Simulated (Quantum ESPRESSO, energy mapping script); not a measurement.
## Spin model of MnO (Manganosite) from collinear orders

Aim: the exchange couplings of MnO (Manganosite) from the energies of a few collinear orders, and the ordering temperature that they give.

Main program and level: Quantum ESPRESSO 7.5; PBE with U = 2 eV on Mn d, ortho-atomic projectors; plane waves, U on orthogonalised atomic orbitals unless named otherwise, collinear spin, no spin–orbit coupling.

Experimental background.

For MnO, rock salt (powder), “Magnetic structure determination from the magnetic pair distribution function (mPDF): ground state of MnO” (2014, arxiv:1410.6377) quotes earlier work: ordering temperature (Neel temperature) 118 K [literature value from earlier neutron diffraction studies, not measured on this sample].

### Step 1. The structure

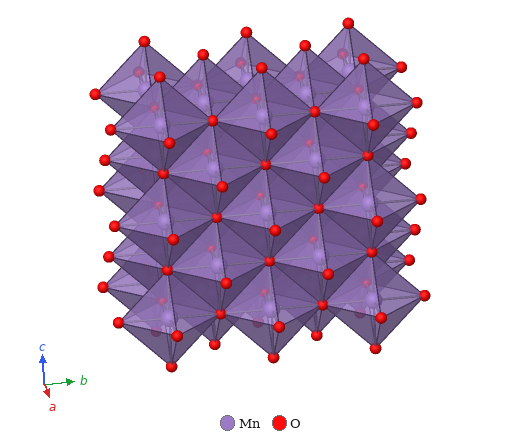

Start, viewed slightly off an axis; manganese light purple, oxygen red. 1×2×2 cells are drawn. This picture shows the conventional cell, with its axes. Some periodic images of atoms are drawn too.

A Hubbard U penalises fractional filling of the shell. It raises the cost of virtual hops to the neighbours, so couplings that rest on such hops usually weaken. These runs use Quantum ESPRESSO.

### Step 2. Parallel start in cell A (4 atoms)

The parallel order is the zero of energy for this cell and mesh.

The potential files are GBRV's for PBE; pw.x takes the functional from them.

pw.in reads:

```
&control
  calculation = 'scf'
  prefix = 'pw'
  outdir = './tmp/'
  pseudo_dir = './pseudo/'
  verbosity = 'low'
/
&system
  ibrav = 0
  nat = 4
  ntyp = 2
  ecutwfc = 45
  ecutrho = 360
  nbnd = 38
  occupations = 'smearing'
  smearing = 'fd'
  degauss = 0.00367493
  nspin = 2
  starting_magnetization(1) = 0.3000
/
&electrons
  conv_thr = 1.0e-08
  electron_maxstep = 120
  mixing_beta = 0.3
  mixing_mode = 'plain'
/
ATOMIC_SPECIES
  Mn 54.9380 Mn.upf
  O 15.9990 O.upf
CELL_PARAMETERS angstrom
  0.00000000 -2.22300000 -2.22300000
  0.00000000 2.22300000 -2.22300000
  4.44600000 0.00000000 0.00000000
ATOMIC_POSITIONS crystal
  Mn 0.50000000 0.50000000 0.50000000
  Mn 0.00000000 0.00000000 0.00000000
  O 0.50000000 0.50000000 0.00000000
  O 0.00000000 0.00000000 0.50000000
K_POINTS automatic
  9 9 7 0 0 0
HUBBARD {ortho-atomic}
U Mn-3d 2
```

Run with:

```sh
$ OMP_NUM_THREADS=1 mpirun -n 8 pw.x -nk 8 -in pw.in > pw.out
```

Log:

```text
Program PWSCF v.7.5 starts
[...]
unit-cell volume          =     296.5343 (a.u.)^3
     number of atoms/cell      =            4
[...]
number of electrons       =        42.00
     number of Kohn-Sham states=           38
     kinetic-energy cutoff     =      45.0000  Ry
     charge density cutoff     =     360.0000  Ry
     scf convergence threshold =      1.0E-08
[...]
Exchange-correlation= SLA  PW   PBE  PBE
[...]
Hubbard projectors: ortho-atomic
     Hubbard parameters of DFT+U (Dudarev formulation) in eV:
[...]
atomic species   magnetization
[...]
16 Sym. Ops., with inversion, found
[...]
number of k points=    60  Fermi-Dirac smearing, width (Ry)=  0.0037
[...]
Number of occupied Hubbard levels =   10.0000
     Atomic wfc used for Hubbard projectors are orthogonalized
[...]
iteration #  1     ecut=    45.00 Ry     beta= 0.30
[...]
Number of occupied Hubbard levels =    9.9422
     total energy              =    -486.75033462 Ry
     estimated scf accuracy    <       1.24436012 Ry
     total magnetization       =     9.94 Bohr mag/cell
     absolute magnetization    =     9.94 Bohr mag/cell
     iteration #  2     ecut=    45.00 Ry     beta= 0.30
[...]
total energy              =    -487.01057155 Ry
     estimated scf accuracy    <       0.06322612 Ry
     total magnetization       =     9.98 Bohr mag/cell
     absolute magnetization    =     9.98 Bohr mag/cell
     iteration #  3     ecut=    45.00 Ry     beta= 0.30
[...]
total energy              =    -487.02559309 Ry
     estimated scf accuracy    <       0.02460121 Ry
     total magnetization       =    10.00 Bohr mag/cell
     absolute magnetization    =    10.00 Bohr mag/cell
     iteration #  4     ecut=    45.00 Ry     beta= 0.30
[...]
total energy              =    -487.02855653 Ry
     estimated scf accuracy    <       0.00235886 Ry
     total magnetization       =    10.00 Bohr mag/cell
     absolute magnetization    =    10.00 Bohr mag/cell
     iteration #  5     ecut=    45.00 Ry     beta= 0.30
[...]
total energy              =    -487.02888896 Ry
     estimated scf accuracy    <       0.00013090 Ry
     total magnetization       =    10.00 Bohr mag/cell
     absolute magnetization    =    10.00 Bohr mag/cell
     iteration #  6     ecut=    45.00 Ry     beta= 0.30
[...]
total energy              =    -487.02894110 Ry
     estimated scf accuracy    <       0.00003918 Ry
     total magnetization       =    10.00 Bohr mag/cell
     absolute magnetization    =    10.00 Bohr mag/cell
     iteration #  7     ecut=    45.00 Ry     beta= 0.30
[...]
total energy              =    -487.02895147 Ry
     estimated scf accuracy    <       0.00000222 Ry
     total magnetization       =    10.00 Bohr mag/cell
     absolute magnetization    =    10.00 Bohr mag/cell
     iteration #  8     ecut=    45.00 Ry     beta= 0.30
[...]
total energy              =    -487.02895290 Ry
     estimated scf accuracy    <       0.00000052 Ry
     total magnetization       =    10.00 Bohr mag/cell
     absolute magnetization    =    10.00 Bohr mag/cell
     iteration #  9     ecut=    45.00 Ry     beta= 0.30
[...]
total energy              =    -487.02895334 Ry
     estimated scf accuracy    <       0.00000002 Ry
     total magnetization       =    10.00 Bohr mag/cell
     absolute magnetization    =    10.00 Bohr mag/cell
     iteration # 10     ecut=    45.00 Ry     beta= 0.30
[...]
total energy              =    -487.02895342 Ry
     estimated scf accuracy    <       0.00000001 Ry
     total magnetization       =    10.00 Bohr mag/cell
     absolute magnetization    =    10.00 Bohr mag/cell
     iteration # 11     ecut=    45.00 Ry     beta= 0.30
[...]
Magnetic moment per site  (integrated on atomic sphere of radius R)
     atom   1 (R=0.292)  charge= 12.5920  magn=  4.2470
     atom   2 (R=0.292)  charge= 12.5920  magn=  4.2470
     atom   3 (R=0.292)  charge=  5.9691  magn=  0.2266
     atom   4 (R=0.292)  charge=  5.9691  magn=  0.2266
     End of self-consistent calculation
     =================== HUBBARD OCCUPATIONS ===================
     ------------------------ ATOM    1 ------------------------
     Tr[ns(  1)] (up, down, total) =   4.96491  0.29162  5.25654
     Atomic magnetic moment for atom   1 =   4.67329
     SPIN  1
     eigenvalues:
       0.991  0.992  0.994  0.994  0.994
     eigenvectors (columns):
      -0.866 -0.500  0.000  0.000  0.000
      -0.000 -0.000 -0.313 -0.950  0.000
      -0.000 -0.000 -0.000 -0.000 -1.000
      -0.500  0.866 -0.000 -0.000 -0.000
       0.000  0.000  0.950 -0.313 -0.000
     occupation matrix ns (before diag.):
       0.991 -0.000 -0.000 -0.000  0.000
      -0.000  0.994 -0.000  0.000  0.000
      -0.000 -0.000  0.994  0.000  0.000
      -0.000  0.000  0.000  0.991 -0.000
[...]
SPIN  2
     eigenvalues:
[...]
eigenvectors (columns):
[...]
occupation matrix ns (before diag.):
[...]
------------------------ ATOM    2 ------------------------
     Tr[ns(  2)] (up, down, total) =   4.96491  0.29162  5.25654
     Atomic magnetic moment for atom   2 =   4.67329
     SPIN  1
     eigenvalues:
[...]
eigenvectors (columns):
[...]
occupation matrix ns (before diag.):
[...]
SPIN  2
     eigenvalues:
[...]
eigenvectors (columns):
[...]
occupation matrix ns (before diag.):
       0.100 -0.000 -0.000  0.000  0.000
      -0.000  0.031 -0.000  0.000  0.000
      -0.000 -0.000  0.031  0.000  0.000
       0.000  0.000  0.000  0.100 -0.000
       0.000  0.000  0.000 -0.000  0.031
     Number of occupied Hubbard levels =   10.5131
     Number of k-points >= 100: set verbosity='high' to print the bands.
     the Fermi energy is    13.2112 ev
!    total energy              =    -487.02895349 Ry
     estimated scf accuracy    <          2.5E-11 Ry
     smearing contrib. (-TS)   =      -0.00004393 Ry
     internal energy E=F+TS    =    -487.02890956 Ry
     The total energy is F=E-TS. E is the sum of the following terms:
     one-electron contribution =    -218.93423443 Ry
     hartree contribution      =     131.79036359 Ry
     xc contribution           =     -68.37839832 Ry
     ewald contribution        =    -331.55128498 Ry
     Hubbard energy            =       0.04464458 Ry
     total magnetization       =    10.00 Bohr mag/cell
     absolute magnetization    =    10.00 Bohr mag/cell
     convergence has been achieved in  11 iterations
=------------------------------------------------------------------------------=
   JOB DONE.
=------------------------------------------------------------------------------=
```

Run time: 12 s. Hardware: 8 MPI ranks of Arm Neoverse V2, shared host; peak memory 0.77 GiB.

Spin moment in the sphere by atom:

```
atom  spin moment in the sphere (μB)
 Mn1                            4.25
 Mn2                            4.25
  O3                            0.23
  O4                            0.23
```

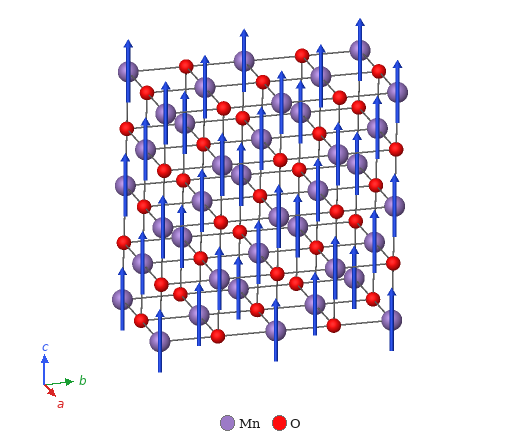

Spin moment in the sphere as arrows, the longest 4.25 μB. Up and down stand for the sign. Arrows give size and sign along the axis of quantisation, drawn up and down the page. 1×2×2 conventional cells are drawn. Some periodic images of atoms are drawn too.

The run ends ferromagnetic.

### Step 3. Compensated +− start in cell A (4 atoms)

This order reverses 8 of the 12 neighbours at 3.14 Å, 0 of the 6 neighbours at 4.45 Å and 16 of the 24 neighbours at 5.45 Å, counted for an average magnetic atom.

pw.in: that of step 2 with these lines changed.

```diff
@@ -10,6 +10,6 @@
   nat = 4
-  ntyp = 2
+  ntyp = 3
   ecutwfc = 45
   ecutrho = 360
-  nbnd = 38
+  nbnd = 33
   occupations = 'smearing'
@@ -19,2 +19,3 @@
   starting_magnetization(1) = 0.3000
+  starting_magnetization(2) = -0.3000
 /
@@ -27,3 +28,4 @@
 ATOMIC_SPECIES
-  Mn 54.9380 Mn.upf
+  Mn1 54.9380 Mn.upf
+  Mn2 54.9380 Mn.upf
   O 15.9990 O.upf
@@ -34,4 +36,4 @@
 ATOMIC_POSITIONS crystal
-  Mn 0.50000000 0.50000000 0.50000000
-  Mn 0.00000000 0.00000000 0.00000000
+  Mn1 0.50000000 0.50000000 0.50000000
+  Mn2 0.00000000 0.00000000 0.00000000
   O 0.50000000 0.50000000 0.00000000
@@ -41,2 +43,3 @@
 HUBBARD {ortho-atomic}
-U Mn-3d 2
+U Mn1-3d 2
+U Mn2-3d 2
```

Log:

```text
[banner, memory and clock lines left out]
Program PWSCF v.7.5 starts
[...]
unit-cell volume          =     296.5343 (a.u.)^3
     number of atoms/cell      =            4
[...]
number of electrons       =        42.00
     number of Kohn-Sham states=           33
     kinetic-energy cutoff     =      45.0000  Ry
     charge density cutoff     =     360.0000  Ry
     scf convergence threshold =      1.0E-08
[...]
Exchange-correlation= SLA  PW   PBE  PBE
[...]
Hubbard projectors: ortho-atomic
     Hubbard parameters of DFT+U (Dudarev formulation) in eV:
[...]
atomic species   magnetization
[...]
16 Sym. Ops., with inversion, found
[...]
number of k points=    60  Fermi-Dirac smearing, width (Ry)=  0.0037
[...]
Number of occupied Hubbard levels =   10.0000
     Atomic wfc used for Hubbard projectors are orthogonalized
[...]
iteration #  1     ecut=    45.00 Ry     beta= 0.30
[...]
Number of occupied Hubbard levels =    9.9308
     total energy              =    -486.74465442 Ry
     estimated scf accuracy    <       1.30400762 Ry
     total magnetization       =     0.00 Bohr mag/cell
     absolute magnetization    =     9.31 Bohr mag/cell
     iteration #  2     ecut=    45.00 Ry     beta= 0.30
[...]
total energy              =    -487.02208906 Ry
     estimated scf accuracy    <       0.06540061 Ry
     total magnetization       =    -0.00 Bohr mag/cell
     absolute magnetization    =     9.50 Bohr mag/cell
     iteration #  3     ecut=    45.00 Ry     beta= 0.30
[...]
total energy              =    -487.03664208 Ry
     estimated scf accuracy    <       0.02443020 Ry
     total magnetization       =     0.00 Bohr mag/cell
     absolute magnetization    =     9.53 Bohr mag/cell
[...]
total energy              =    -487.04010072 Ry
[...]
iteration # 10     ecut=    45.00 Ry     beta= 0.30
[...]
total energy              =    -487.04010080 Ry
     estimated scf accuracy    <       0.00000001 Ry
     total magnetization       =     0.00 Bohr mag/cell
     absolute magnetization    =     9.58 Bohr mag/cell
     iteration # 11     ecut=    45.00 Ry     beta= 0.30
[...]
Magnetic moment per site  (integrated on atomic sphere of radius R)
     atom   1 (R=0.292)  charge= 12.5824  magn=  4.2244
     atom   2 (R=0.292)  charge= 12.5824  magn= -4.2244
     atom   3 (R=0.292)  charge=  5.9690  magn= -0.0754
     atom   4 (R=0.292)  charge=  5.9690  magn=  0.0754
     End of self-consistent calculation
     =================== HUBBARD OCCUPATIONS ===================
     ------------------------ ATOM    1 ------------------------
     Tr[ns(  1)] (up, down, total) =   4.95089  0.30290  5.25379
     Atomic magnetic moment for atom   1 =   4.64798
     SPIN  1
     eigenvalues:
       0.988  0.988  0.991  0.991  0.993
     eigenvectors (columns):
      -0.000  0.000 -0.866 -0.500  0.000
      -0.306  0.952  0.000  0.000  0.000
[...]
occupation matrix ns (before diag.):
[...]
SPIN  2
     eigenvalues:
[...]
eigenvectors (columns):
[...]
occupation matrix ns (before diag.):
[...]
------------------------ ATOM    2 ------------------------
     Tr[ns(  2)] (up, down, total) =   0.30290  4.95089  5.25379
     Atomic magnetic moment for atom   2 =  -4.64798
     SPIN  1
     eigenvalues:
[...]
eigenvectors (columns):
[...]
occupation matrix ns (before diag.):
[...]
SPIN  2
     eigenvalues:
[...]
eigenvectors (columns):
[...]
occupation matrix ns (before diag.):
[...]
-0.000  0.000  0.000  0.991 -0.000
       0.000  0.000  0.000 -0.000  0.988
     Number of occupied Hubbard levels =   10.5076
     Number of k-points >= 100: set verbosity='high' to print the bands.
     the Fermi energy is    13.2977 ev
!    total energy              =    -487.04010087 Ry
     estimated scf accuracy    <          7.4E-10 Ry
     smearing contrib. (-TS)   =      -0.00001195 Ry
     internal energy E=F+TS    =    -487.04008892 Ry
     The total energy is F=E-TS. E is the sum of the following terms:
     one-electron contribution =    -218.79431376 Ry
     hartree contribution      =     131.59868338 Ry
     xc contribution           =     -68.34139668 Ry
     ewald contribution        =    -331.55128498 Ry
     Hubbard energy            =       0.04822312 Ry
     total magnetization       =    -0.00 Bohr mag/cell
     absolute magnetization    =     9.58 Bohr mag/cell
     convergence has been achieved in  11 iterations
```

Wall time 11 s (8 MPI ranks); peak memory 0.77 GiB.

Spin moment in the sphere by atom:

```
atom  spin moment in the sphere (μB)
 Mn1                            4.22
 Mn2                           -4.22
  O3                           -0.08
  O4                            0.08
```

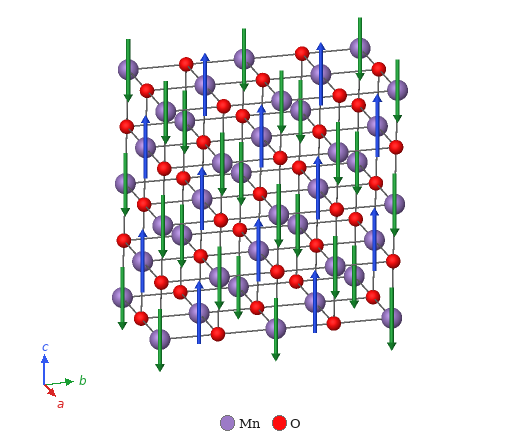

Spin moment in the sphere as arrows, the longest 4.22 μB. Up and down stand for the sign. Arrows give size and sign along the axis of quantisation, drawn up and down the page. The two directions have two colours. 1×2×2 conventional cells are drawn. Some periodic images of atoms are drawn too.

The run ends antiferromagnetic, 75.94 meV a magnetic atom below the parallel order of its cell.

### Step 4. Order 3: parallel, cell B of 4 atoms

A new cell needs its own zero of energy.

This run holds the same structure in another cell (c 4.446 → 5.445 Å, α 90.0 → 73.2°, β 90.0 → 73.2°, γ 90.0 → 60.0°).

pw.in reads:

```
&control
  calculation = 'scf'
  prefix = 'pw'
  outdir = './tmp/'
  pseudo_dir = './pseudo/'
  verbosity = 'low'
/
&system
  ibrav = 0
  nat = 4
  ntyp = 2
  ecutwfc = 45
  ecutrho = 360
  nbnd = 38
  occupations = 'smearing'
  smearing = 'fd'
  degauss = 0.00367493
  nspin = 2
  starting_magnetization(1) = 0.3000
/
&electrons
  conv_thr = 1.0e-08
  electron_maxstep = 120
  mixing_beta = 0.3
  mixing_mode = 'plain'
/
ATOMIC_SPECIES
  Mn 54.9380 Mn.upf
  O 15.9990 O.upf
CELL_PARAMETERS angstrom
  0.00000000 -2.22300000 -2.22300000
  -2.22300000 0.00000000 -2.22300000
  2.22300000 2.22300000 -4.44600000
ATOMIC_POSITIONS crystal
  Mn 0.50000000 0.50000000 0.50000000
  Mn 0.00000000 0.00000000 0.00000000
  O 0.75000000 0.75000000 0.75000000
  O 0.25000000 0.25000000 0.25000000
K_POINTS automatic
  11 11 11 0 0 0
HUBBARD {ortho-atomic}
U Mn-3d 2
```

Log:

```text
[banner, memory and clock lines left out]
Program PWSCF v.7.5 starts
[...]
unit-cell volume          =     296.5343 (a.u.)^3
     number of atoms/cell      =            4
[...]
number of electrons       =        42.00
     number of Kohn-Sham states=           38
     kinetic-energy cutoff     =      45.0000  Ry
     charge density cutoff     =     360.0000  Ry
[...]
The total energy is F=E-TS. E is the sum of the following terms:
     one-electron contribution =    -218.93318720 Ry
     hartree contribution      =     131.78907440 Ry
     xc contribution           =     -68.37817349 Ry
     ewald contribution        =    -331.55128498 Ry
     Hubbard energy            =       0.04466109 Ry
     total magnetization       =    10.00 Bohr mag/cell
     absolute magnetization    =    10.00 Bohr mag/cell
     convergence has been achieved in  11 iterations
[key lines of the parts left out:]
!    total energy              =    -487.02895818 Ry
the Fermi energy is    13.2153 ev
```

Run time: 30 s. Hardware: 8 MPI ranks; peak memory 0.99 GiB.

The run ends ferromagnetic. For each magnetic atom its energy differs from the parallel run of the first cell by -0.02 meV, an error that one common reference would have brought in.

### Step 5. Run 4 (compensated +−; cell B, 4 atoms)

This order reverses 6 of the 12 neighbours at 3.14 Å, 6 of the 6 neighbours at 4.45 Å and 12 of the 24 neighbours at 5.45 Å, counted for an average magnetic atom.

pw.in: that of step 4 with these lines changed.

```diff
@@ -10,6 +10,6 @@
   nat = 4
-  ntyp = 2
+  ntyp = 3
   ecutwfc = 45
   ecutrho = 360
-  nbnd = 38
+  nbnd = 33
   occupations = 'smearing'
@@ -19,2 +19,3 @@
   starting_magnetization(1) = 0.3000
+  starting_magnetization(2) = -0.3000
 /
@@ -27,3 +28,4 @@
 ATOMIC_SPECIES
-  Mn 54.9380 Mn.upf
+  Mn1 54.9380 Mn.upf
+  Mn2 54.9380 Mn.upf
   O 15.9990 O.upf
@@ -34,4 +36,4 @@
 ATOMIC_POSITIONS crystal
-  Mn 0.50000000 0.50000000 0.50000000
-  Mn 0.00000000 0.00000000 0.00000000
+  Mn1 0.50000000 0.50000000 0.50000000
+  Mn2 0.00000000 0.00000000 0.00000000
   O 0.75000000 0.75000000 0.75000000
@@ -41,2 +43,3 @@
 HUBBARD {ortho-atomic}
-U Mn-3d 2
+U Mn1-3d 2
+U Mn2-3d 2
```

Log:

```text
[banner, memory and clock lines left out]
Program PWSCF v.7.5 starts
[...]
unit-cell volume          =     296.5343 (a.u.)^3
     number of atoms/cell      =            4
[...]
number of electrons       =        42.00
     number of Kohn-Sham states=           33
     kinetic-energy cutoff     =      45.0000  Ry
     charge density cutoff     =     360.0000  Ry
[...]
The total energy is F=E-TS. E is the sum of the following terms:
     one-electron contribution =    -218.92680991 Ry
     hartree contribution      =     131.71117374 Ry
     xc contribution           =     -68.33088092 Ry
     ewald contribution        =    -331.55128498 Ry
     Hubbard energy            =       0.05196987 Ry
     total magnetization       =     0.00 Bohr mag/cell
     absolute magnetization    =     9.32 Bohr mag/cell
     convergence has been achieved in  10 iterations
[key lines of the parts left out:]
!    total energy              =    -487.04583221 Ry
the Fermi energy is    12.8592 ev
```

It took 24 s on 8 MPI ranks; peak memory 0.97 GiB.

The run ends antiferromagnetic, 114.95 meV a magnetic atom below the parallel order of its cell.

(Continued in part 2 of 2.)

[Logs and program files are shortened in this print: banners, set-up blocks, solver, clock and traceback lines can be left out without a mark of their own.]

[Logs are printed without paths, hosts, clocks, repeated set-up lines and the standing remarks that a program may print on its own settings, such as how far it seeks lower states.]

[Hosts, paths, dates, database ids (printed as entryN), source tags and the programs' standing remarks are cut or masked in the printed files.]

[Where a cell is said to come from a database of computed structures, the database is the Materials Project.]
